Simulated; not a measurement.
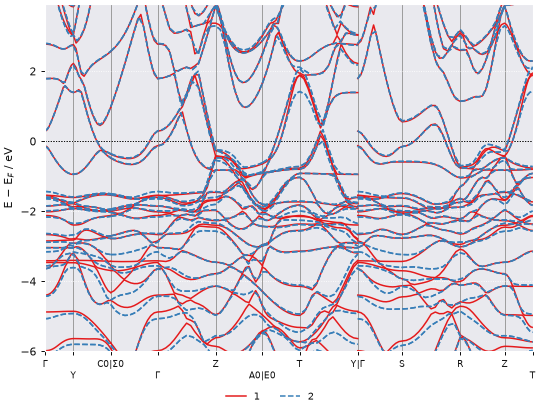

Band structures of Al3Ni2Pt, space group Cmmm, 6 atoms in the cell, by two methods on the same cell. Each is counted from its own Fermi level.

Q: Which curve is which? The methods: PBE+SOC, PBE.

A: 1 is PBE; 2 is PBE+SOC. PBE gives a metal and PBE+SOC gives a metal. Spin-orbit coupling splits levels that are degenerate without it.

Settings. PBE: DFT PBE, scalar-relativistic, plane waves, PAW, no spin polarisation, 10×10×12 k mesh, 420 eV cutoff, Gaussian smearing of 0.1 eV. PBE+SOC: DFT PBE, spin-orbit coupling, plane waves, PAW, 10×10×12 k mesh, 420 eV cutoff, Gaussian smearing of 0.1 eV.

The structure is an invented one, so it need not be a known or stable phase.

Run times: of two timed runs behind this, the shorter took 96 s of wall time and the longer 3.1 min, on 4 threads of Intel Xeon at 2.5 GHz (Skylake/Cascade Lake). Shared hosts; development build.
